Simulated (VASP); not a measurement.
# Vibrational modes of TaP

TaP, tetragonal, space group I4₁md (No. 109), a = 3.293 Å and c = 11.230 Å. The arrows show how the atoms move in two of the vibrations at the zone centre; half a period later all arrows turn round. Modes computed with LDA in VASP (10 × 10 × 10 k-points), at the computed lattice constants.

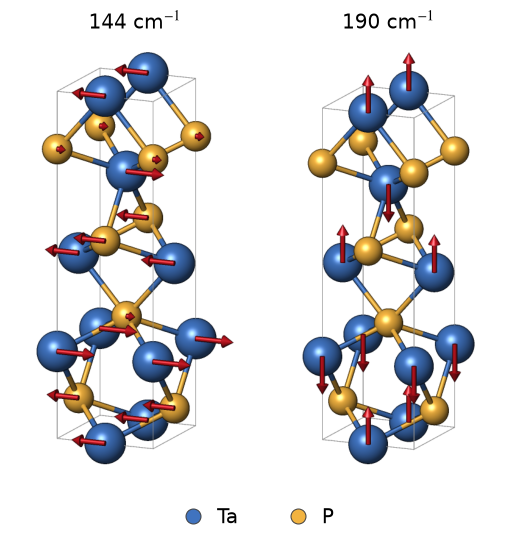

- The mode at 144 cm⁻¹ is twofold, so the motion can also point elsewhere; in it Ta has 93 % of the kinetic energy.
- The mode at 190 cm⁻¹: Ta has 100 % of the kinetic energy.

Measured cost: 5.6 min on 8 MPI ranks of Intel Xeon Platinum 8375C at 2.90GHz (Ice Lake), shared host (VASP, DFPT phonons, LDA, TaP, 4 atoms, k-mesh 10×10×10, cutoff 450 eV).
